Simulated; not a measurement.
## Single-point calculation of MgMnGe

- system: MgMnGe (6 atoms in the cell)
- method: DFT PBEsol, scalar-relativistic, plane waves, PAW, spin-polarised

The structure derives from an entry of the Crystallography Open Database. Figures and captions count atoms from 1; the log counts them from 0 in places.

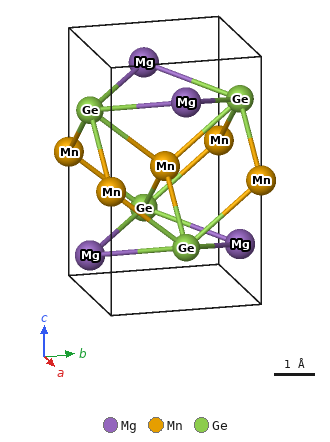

*The input geometry (ball-and-stick view of the cell of the calculation, seen slightly off an axis). An atom can appear more than once, as a periodic image.*

### Summary

| quantity | value |
| --- | --- |
| outcome | converged |
| space group (tolerance 0.01 Å) | P4/nmm (129) |
| electrons treated | 78 |
| free energy | −20069.4886 eV |
| Fermi energy | 10.471 eV |
| gap on the k-point mesh | none (metallic) |
| net moment of the cell | 4.86 μB |
| integrated absolute moment | 5.66 μB |
| pressure | −7.24 GPa |
| largest force (length of the vector) | 0.988 eV/Å |
| hardware | 1 thread of Arm Neoverse V1, 24 GiB of memory available, shared host |
| wall time | 23 s |
| peak memory | 0.46 GiB |

The cell is under a tension of 7.2 GPa at this level, so it is not at its equilibrium volume.

### Input
```yaml
crystal:
  lattice:
    - [3.97, 0.0, 0.0]
    - [0.0, 3.97, 0.0]
    - [0.0, 0.0, 6.552]
  atoms:
    - { symbol: Mg, position: [0.5, 0.0, 0.1623] }
    - { symbol: Mg, position: [0.0, 0.5, 0.8377] }
    - { symbol: Mn, position: [0.0, 0.0, 0.5], spin: 4.0 }
    - { symbol: Mn, position: [0.5, 0.5, 0.5], spin: 4.0 }
    - { symbol: Ge, position: [0.5, 0.0, 0.7483] }
    - { symbol: Ge, position: [0.0, 0.5, 0.2517] }
basis:
  ecutwfc: 420
kpoints:
  mp_grid: { grid: [4, 4, 4] }
hamiltonian:
  xc: pbesol
scf:
  occupations: { method: gaussian, width: 0.1 }
  lower_state_search: "off"
output:
  forces: true
  stress: true
  eigenvalues: true
  populations: true
magnetization:
  spin_polarized: true
```

Launched with:
```bash
dft run input.yaml --threads 1 --pin off --max-ram 2560MiB --backend cpu --events-out ev --progress --plain --runs-dir out
```

### Log
```
Engine: dft, aarch64-unknown-linux-gnu
Pseudopotentials: kind: paw
Pseudopotential: Mg, paw, valence charge 10, recommended cutoff 420 eV (normal), Mg.paw
Pseudopotential: Mn, paw, valence charge 15, recommended cutoff 420 eV (normal), Mn.paw
Pseudopotential: Ge, paw, valence charge 14, recommended cutoff 420 eV (normal), Ge.paw
Functional definition: PBEsol
  exchange = pbesol_x
  correlation = pbesol_c
Crystal: 6 atoms, lattice volume = 103.265 Å³
Basis set: ecut = 420 eV, 2045 PW (Γ), exchange–correlation on 54×54×90 points (8 copies of the dense FFT grid, shifted against one another)
Bands: 52, of which v1, the nominal top of the filled ones, is band 39 counted from 1 (38 counted from 0)
Symmetry: 16 space group operations
Space group: P4/nmm (ITA 129), of the structure as read, at distance tolerance 4.7e-5 Å
Magnetic group: BNS 129.411 (UNI 1071), of the structure as read, at distance tolerance 4.7e-5 Å
k-points: 18 of 64
Non-local potential: Mg, projectors of the file, l = 0: 3, l = 1: 2, l = 2: 1
Non-local potential: Mn, projectors of the file, l = 0: 3, l = 1: 2, l = 2: 3, l = 3: 1
Non-local potential: Ge, projectors of the file, l = 0: 2, l = 1: 2, l = 2: 3, l = 3: 1
PAW form: soft (Blöchl's): semilocal exchange-correlation on the pseudo side does not see the compensation charge
PAW frozen core: Mg, regenerated for the run's functional, and the local potential with it (the file was generated under x = pbe(κ = 0.804, μ = 0.2195149727645171), c = pbe(β = 0.06672455060314922))
PAW frozen core: Mn, regenerated for the run's functional, and the local potential with it (the file was generated under x = pbe(κ = 0.804, μ = 0.2195149727645171), c = pbe(β = 0.06672455060314922))
PAW frozen core: Ge, regenerated for the run's functional, and the local potential with it (the file was generated under x = pbe(κ = 0.804, μ = 0.2195149727645171), c = pbe(β = 0.06672455060314922))
PAW one-centre angular grid: Mg, 110 points (default); XC on 64 Gauss nodes
PAW one-centre angular grid: Mn, 590 points (default); XC on 64 Gauss nodes
PAW one-centre angular grid: Ge, 590 points (default); XC on 64 Gauss nodes
Initial density: superposition of atomic densities (chi_scale 0.1, normalization cell, long waves kept (reshape's long-wave potential 0.05 eV rms))
Starting moments: Σ|m| = 8 μB on 2 of 6 sites
Initial wavefunctions: pseudopotential atomic-orbital guess
Functional: x = pbesol(κ = 0.804, μ = 0.12345679012345678), c = pbesol(β = 0.046)
SCF iter   1: F=—  HF=-20074.001980 eV  |F-HF|=—  |Δ(HF+E_count)|=         —  Δρ=1.40e-1 (↑3.26e-2 ↓1.40e-1)  dr2=5.69e1  dr2_m=3.43e0  M=4.347 μB ∫|m|=5.393 μB  β_m=0.30  ethr=3.10e-3  ⟨swp⟩=6.4  Hψ=6185  notcnv=0  defer=12
preconditioner: auto → Kerker (q_TF=auto, 2.604 Å⁻¹)  [metal: Δε(μ)=0.053 eV  Ē_g=15.677 eV  σ=0.100 eV  W_gap=0.28  n_scr=36 (ndim 8)  ℏωp=24.8 eV  f_vac=0.000  D(μ)=6.75/eV (n_scr^D=66)]
spin=Collinear: Kerker preconditioning applied to the charge; magnetization (m = ρ↑ − ρ↓) channel mixes plain (no charge-response kernel on spin).
SCF iter   2: F=—  HF=-20070.470614 eV  |F-HF|=—  |Δ(HF+E_count)|=    3.53e0  Δρ=5.90e-2 (↑5.90e-2 ↓2.67e-2)  dr2=4.58e0  dr2_m=1.31e0  M=5.966 μB ∫|m|=6.667 μB  β_m=0.30  ethr=3.10e-3  ⟨swp⟩=3.0  Hψ=4059  notcnv=0  defer=170
Mixer restart at iter 2: flushing history
spin-set hold released at iteration 2 (the charge has settled, or the pull on large starting moments outlasts its swing): the magnetisation degrees of freedom join the quasi-Newton model from the next iteration; the mixer history was flushed
SCF iter   3: F=—  HF=-20070.072509 eV  |F-HF|=—  |Δ(HF+E_count)|=   3.98e-1  Δρ=3.06e-2 (↑2.91e-2 ↓3.06e-2)  dr2=4.25e0  dr2_m=6.75e-1  M=5.771 μB ∫|m|=6.542 μB  β_m=0.48  ethr=3.10e-3  ⟨swp⟩=2.1  Hψ=2704  notcnv=0  defer=170
SCF iter   4: F=—  HF=-20069.794209 eV  |F-HF|=—  |Δ(HF+E_count)|=   2.78e-1  Δρ=2.76e-2 (↑2.76e-2 ↓1.85e-2)  dr2=1.90e0  dr2_m=4.07e-1  M=5.467 μB ∫|m|=6.297 μB  β_m=0.52  ethr=3.10e-3  ⟨swp⟩=2.0  Hψ=2001  notcnv=0  defer=170
SCF iter   5: F=—  HF=-20069.551906 eV  |F-HF|=—  |Δ(HF+E_count)|=   2.42e-1  Δρ=1.44e-2 (↑1.44e-2 ↓5.23e-3)  dr2=3.04e-1  dr2_m=7.17e-2  M=4.972 μB ∫|m|=5.828 μB  β_m=0.79  ethr=2.43e-3  ⟨swp⟩=2.2  Hψ=2344  notcnv=0  defer=171
SCF iter   6: F=—  HF=-20069.494198 eV  |F-HF|=—  |Δ(HF+E_count)|=   5.77e-2  Δρ=5.05e-3 (↑5.05e-3 ↓1.97e-3)  dr2=4.74e-2  dr2_m=3.45e-3  M=4.772 μB ∫|m|=5.574 μB  β_m=0.72  ethr=3.90e-4  ⟨swp⟩=2.4  Hψ=3191  notcnv=0  defer=174
SCF iter   7: F=—  HF=-20069.489445 eV  |F-HF|=—  |Δ(HF+E_count)|=   4.75e-3  Δρ=3.25e-3 (↑3.25e-3 ↓8.85e-4)  dr2=2.00e-2  dr2_m=1.78e-3  M=4.796 μB ∫|m|=5.589 μB  β_m=0.86  ethr=6.07e-5  ⟨swp⟩=2.0  Hψ=2586  notcnv=0  defer=172
SCF iter   8: F=—  HF=-20069.488761 eV  |F-HF|=—  |Δ(HF+E_count)|=   6.84e-4  Δρ=8.76e-4 (↑8.76e-4 ↓5.39e-4)  dr2=1.22e-3  dr2_m=3.74e-4  M=4.836 μB ∫|m|=5.622 μB  β_m=0.93  ethr=2.56e-5  ⟨swp⟩=1.4  Hψ=1804  notcnv=0  defer=172
SCF iter   9: F=—  HF=-20069.488622 eV  |F-HF|=—  |Δ(HF+E_count)|=   1.39e-4  Δρ=1.70e-4 (↑1.42e-4 ↓1.70e-4)  dr2=1.03e-4  dr2_m=1.14e-5  M=4.853 μB ∫|m|=5.642 μB  β_m=0.96  ethr=1.57e-6  ⟨swp⟩=2.0  Hψ=2465  notcnv=0  defer=172
SCF iter  10: F=—  HF=-20069.488601 eV  |F-HF|=—  |Δ(HF+E_count)|=   2.12e-5  Δρ=1.06e-4 (↑1.06e-4 ↓6.74e-5)  dr2=7.46e-6  dr2_m=5.09e-6  M=4.855 μB ∫|m|=5.646 μB  β_m=0.92  ethr=1.31e-7  ⟨swp⟩=2.0  Hψ=2491  notcnv=0  defer=172
SCF iter  11: F=—  HF=-20069.488608 eV  |F-HF|=—  |Δ(HF+E_count)|=   7.00e-6  Δρ=7.95e-5 (↑7.95e-5 ↓3.17e-5)  dr2=1.41e-5  dr2_m=6.04e-7  M=4.856 μB ∫|m|=5.648 μB  β_m=0.96  ethr=9.57e-9  ⟨swp⟩=2.2  Hψ=3169  notcnv=0  defer=172
SCF iter  12: F=—  HF=-20069.488607 eV  |F-HF|=—  |Δ(HF+E_count)|=   1.01e-6  Δρ=1.50e-5 (↑6.79e-6 ↓1.50e-5)  dr2=4.01e-7  dr2_m=3.07e-8  M=4.857 μB ∫|m|=5.649 μB  β_m=0.85  ethr=9.57e-9  ⟨swp⟩=2.0  Hψ=2017  notcnv=0  defer=172
SCF iter  13: F=-20069.488607 eV  HF=-20069.488607 eV  |F-HF|=1.60e-8  |Δ(HF+E_count)|=   4.55e-8  Δρ=2.47e-6 (↑2.47e-6 ↓2.09e-6)  dr2=2.40e-8  dr2_m=8.98e-10  M=4.857 μB ∫|m|=5.649 μB  ethr=1.28e-10  ⟨swp⟩=10.1  Hψ=7836  notcnv=0
SCF 1 converged in 13 iterations: F = -20069.488607 eV  dr2 = 2.40e-8
  greatest PAW one-centre occupation: 1.001 electrons in one spin orbital (limit 2), on the Mn atom at site 3 (counted from 0), in its partial waves of l = 1
```

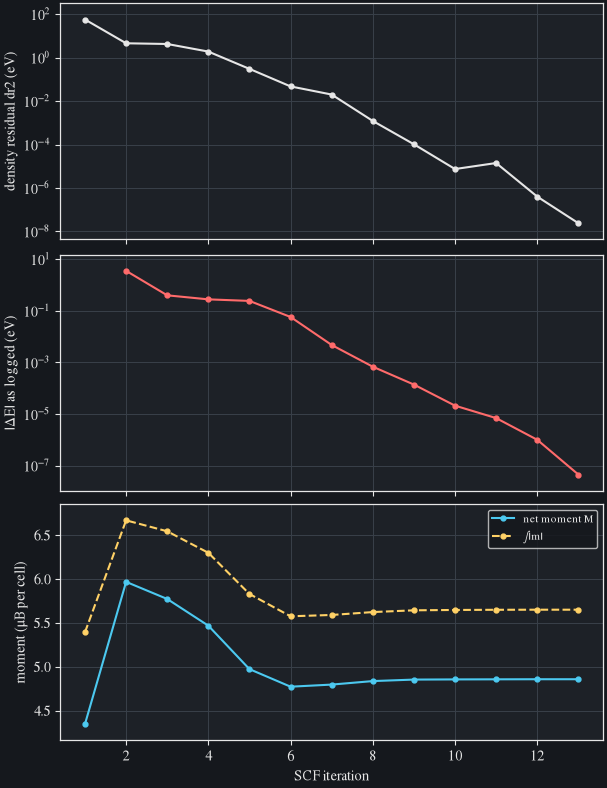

*Convergence of the self-consistent field: density residual dr2, size of the energy change and magnetic moment against the SCF iteration.*

The residual falls almost steadily, with no more than small rises. The net moment goes from 4.3 to 4.9 μB per cell, with excursions between 4.3 and 6.0 on the way.

```
SCF converged after 13 iterations
Magnetization: 4.8567 μB (41.4284 up, 36.5716 down)
Absolute magnetization: 5.6566 μB (∫|ρ↑−ρ↓|, with the PAW one-centre terms)
Spin contamination: 0.2522 ħ² per cell (⟨S²⟩ above its minimum at these occupations)
Per-site moments (μB) at R_I (Å): [(-0.017586978094906155, 1.1189178), (-0.017586978094906183, 1.1189178), (2.4713194806375256, 1.0586797565090298), (2.4713194806375247, 1.0586797565090298), (-0.08918489568300585, 1.0586797565090298), (-0.0891848956830056, 1.0586797565090298)]
Free energy (F): -20069.488607 eV
Harris-Foulkes:  -20069.488607 eV  (|F-HF|=1.60e-8)
Internal energy: -20069.467157 eV  (E = F + TS)
E sigma→0 (E₀):  -20069.477882 eV
Entropy (-TS):   -0.021450 eV (-3.575 meV/atom)
Fermi energy:    10.471121 eV
--- Per-component energies (eV) ---
  E_band       = -1440.827333
  E_kinetic    = 984.580835
  E_local      = -12489.449492  (includes V_loc(G=0)·N_el)
  E_nonlocal   = 1522.442958
  E_hartree    = 5158.559345
  E_xc         = -432.898045
  E_vxc        = -493.878667  (∫ρ·V_xc dr)
  E_paw        = -7064.871173  (= ΣΔE_a)
  E_vpaw       = -1281.628949  (= ΣTr[D̂ρ^β])
  E_aug_tail   = 0.000518  (compensation charges beyond the density's cutoff)
  E_ewald      = -7750.124998
  E_core_change = 2.292898  (= ΣΔE_core)
  E_smearing   = -0.021450  (= −TS)
  E_closure    = -0.000000  (closes the sum)
  Σ components = -20069.488607   (vs F -20069.488607, Δ=0.00e0)
--- Forces (eV/Å), atoms counted from 1 ---
  atom   1  Mg     0.00000000     0.00000000     0.40945958
  atom   2  Mg     0.00000000     0.00000000    -0.40945958
  atom   3  Mn     0.00000000     0.00000000     0.00000000
  atom   4  Mn     0.00000000     0.00000000    -0.00000000
  atom   5  Ge     0.00000000     0.00000000    -0.98836405
  atom   6  Ge     0.00000000     0.00000000     0.98836405
  max |Σ_I F_I| component: 2.22e-16 eV/Å
--- Stress (GPa, compression-positive) ---
       -7.955295       0.000000       0.000000
        0.000000      -7.955295       0.000000
        0.000000       0.000000      -5.820193
  P = ⅓ Tr σ = -7.2436 GPa (-72.436 kbar)
--- Band table (eV; the first three rows and the last of 36) ---
  k-point 0 ↑: bands = ["-69.4739", "-69.4527", "-64.9136", "-64.9131", "-38.4722", "-38.4492", "-38.3291", "-38.3291", "-38.2272", "-38.2272", "-31.8691", "-31.8691", "-31.8663", "-31.8663", "-31.8315", "-31.8279", "-13.4893", "-13.4864", "-13.4781", "-13.4766", "-13.4744", "-13.4744", "-13.4727", "-13.4727", "-13.4666", "-13.4659", "-0.0264", "1.8019", "5.0919", "6.6201", "7.3969", "7.3969", "7.9315", "8.5428", "8.8495", "8.8613", "8.8613", "9.7223", "9.8672", "9.8672", "10.7796", "11.0489", "12.5935", "13.2927", "13.2927", "13.9544", "14.0629", "15.0008", "15.1505", "15.1505", "17.5850", "17.6426"]
  k-point 1 ↑: bands = ["-69.4739", "-69.4527", "-64.9136", "-64.9131", "-38.4722", "-38.4492", "-38.3291", "-38.3291", "-38.2272", "-38.2272", "-31.8692", "-31.8692", "-31.8663", "-31.8663", "-31.8314", "-31.8280", "-13.4891", "-13.4866", "-13.4779", "-13.4768", "-13.4743", "-13.4743", "-13.4728", "-13.4728", "-13.4665", "-13.4660", "0.1465", "1.4077", "5.5337", "6.6386", "7.3494", "7.3494", "7.9317", "8.6446", "8.8750", "8.9293", "8.9293", "9.7223", "10.0292", "10.0292", "10.2721", "10.7796", "12.5228", "12.5228", "13.3103", "13.6822", "13.7710", "15.1164", "16.2728", "16.2728", "16.4185", "18.9504"]
  k-point 2 ↑: bands = ["-69.4739", "-69.4527", "-64.9136", "-64.9131", "-38.4722", "-38.4492", "-38.3291", "-38.3291", "-38.2272", "-38.2272", "-31.8692", "-31.8692", "-31.8663", "-31.8663", "-31.8313", "-31.8281", "-13.4888", "-13.4869", "-13.4776", "-13.4771", "-13.4743", "-13.4743", "-13.4728", "-13.4728", "-13.4663", "-13.4661", "0.4996", "0.8727", "5.9757", "6.6497", "7.3065", "7.3065", "7.9320", "8.9013", "8.9470", "8.9841", "8.9841", "9.4685", "9.7223", "10.2740", "10.2740", "10.7796", "11.9143", "11.9143", "13.4209", "13.4645", "13.8353", "15.1864", "16.4601", "17.9554", "17.9554", "18.1191"]
  k-point 17 ↓: bands = ["-66.7827", "-66.7827", "-64.9191", "-64.9191", "-35.7832", "-35.7832", "-35.7057", "-35.7057", "-35.6435", "-35.6435", "-31.8776", "-31.8776", "-31.8740", "-31.8740", "-31.8373", "-31.8373", "-13.5081", "-13.5081", "-13.4982", "-13.4982", "-13.4917", "-13.4917", "-13.4905", "-13.4905", "-13.4775", "-13.4775", "2.4152", "2.4152", "6.4539", "6.4539", "7.0916", "7.0916", "7.8871", "7.8871", "9.3491", "9.3491", "10.0402", "10.0402", "11.5774", "11.5774", "11.8761", "11.8761", "12.9732", "12.9732", "14.4596", "14.4596", "14.5163", "14.5163", "15.9684", "15.9684", "17.1563", "17.1563"]
--- Löwdin populations: 6 sites ---
  site symbol       q [e]    m [muB]
     0     Mg      8.6837    -0.0186
     1     Mg      8.6837    -0.0186
     2     Mn     14.5628     2.6652
     3     Mn     14.5628     2.6652
     4     Ge     15.3776    -0.2051
     5     Ge     15.3776    -0.2051
  spilling = 0.009640 (of n_electrons = 78.000000)
```

### File populations.tsv
```
# site	symbol	l	j	q_up	q_dn
# orbitals = lowdin
# n_electrons = 78.000000
# spilling = 0.009640
0	Mg	0_2S	-	0.997826	0.997885
0	Mg	0_3S	-	0.334783	0.353325
0	Mg	1_2P	-	2.999912	2.999923
1	Mg	0_2S	-	0.997826	0.997885
1	Mg	0_3S	-	0.334783	0.353325
1	Mg	1_2P	-	2.999912	2.999923
2	Mn	0_3S	-	0.999081	0.999170
2	Mn	0_4S	-	0.313437	0.278561
2	Mn	1_3P	-	2.997889	2.997776
2	Mn	2_3D	-	4.303566	1.673305
3	Mn	0_3S	-	0.999081	0.999170
3	Mn	0_4S	-	0.313437	0.278561
3	Mn	1_3P	-	2.997889	2.997776
3	Mn	2_3D	-	4.303566	1.673305
4	Ge	0_4S	-	0.824820	0.815712
4	Ge	1_4P	-	1.762258	1.977000
4	Ge	2_3D	-	4.999190	4.998620
5	Ge	0_4S	-	0.824820	0.815712
5	Ge	1_4P	-	1.762258	1.977000
5	Ge	2_3D	-	4.999190	4.998620
```

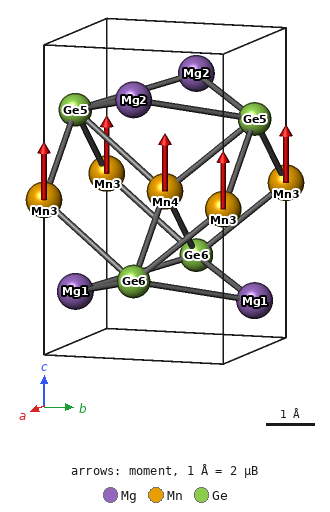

*Magnetic moments of the sites as red arrows (ball-and-stick view of the cell of the calculation, seen slightly off an axis; atoms are numbered from 1 in the order of the input); small moments hardly show. The run is collinear, so the axis drawn is arbitrary.*

Site moments: Mn3, Mn4 (2.47 μB); Ge5, Ge6 (−0.09 μB). They are counted near the atoms and needn't add up to the moment of the cell.

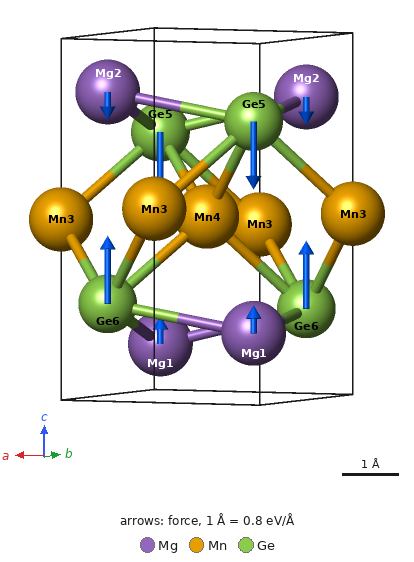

*Forces on the atoms as blue arrows (ball-and-stick view of the cell of the calculation, seen at an oblique angle; atoms are numbered from 1 in the order of the input).*

The largest act on Ge5, Ge6 (0.99 eV/Å); Mg1, Mg2 (0.41 eV/Å). The geometry is not a stationary point of this energy.
